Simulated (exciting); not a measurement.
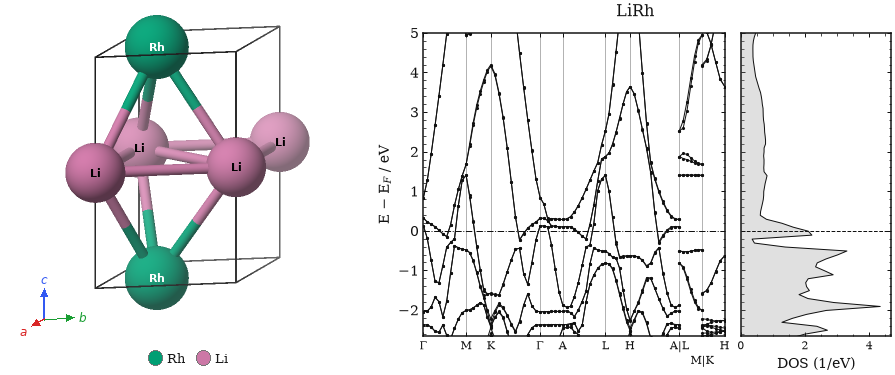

Band structure and density of states, beside the structure. Energies are counted from the Fermi level.

System: LiRh, space group P-6m2, 2 atoms in the cell.

```cif
data_structure
_symmetry_space_group_name_H-M 'P-6m2'
_symmetry_Int_Tables_number 187
_cell_length_a 2.6523
_cell_length_b 2.6523
_cell_length_c 4.3266
_cell_angle_alpha 90.000
_cell_angle_beta 90.000
_cell_angle_gamma 120.000
_cell_volume 26.36
loop_
_atom_site_label
_atom_site_type_symbol
_atom_site_symmetry_multiplicity
_atom_site_Wyckoff_symbol
_atom_site_fract_x
_atom_site_fract_y
_atom_site_fract_z
_atom_site_occupancy
Rh1 Rh 1 e 0.66667 0.33333 0.00000 1
Li1 Li 1 b 0.00000 0.00000 0.50000 1
```

Level of theory: BLYP with TS dispersion, all-electron LAPW+lo, shipped species files, valence relativity zora, spin-orbit coupling, no magnetisation, 9×9×5 k mesh, Gaussian smearing of 0.14 eV; code exciting sodium.

### Metal, semiconductor or insulator?

A metal: bands cross the Fermi level along this path.

### What is the density of states at the Fermi level?

The density of states is about 2 per eV and cell at the Fermi level (mean within 0.1 eV) and changes fast nearby: within 0.3 eV it runs from 0.35 to 2.2 per eV and cell.

The k mesh is thin for a metal, so its Fermi level is uncertain. The cell comes from a database of computed structures, and whether it is the stable form of this composition wasn't checked. The k mesh is thin for a density of states, so fine features aren't converged. Bands are joined in order of energy, so crossings between the computed points show as kinks or gaps.

The exciting run behind this (2 atoms in its input) needed 4.3 min of wall time on one thread of Arm Neoverse V1. The host was shared, so the time is rough.
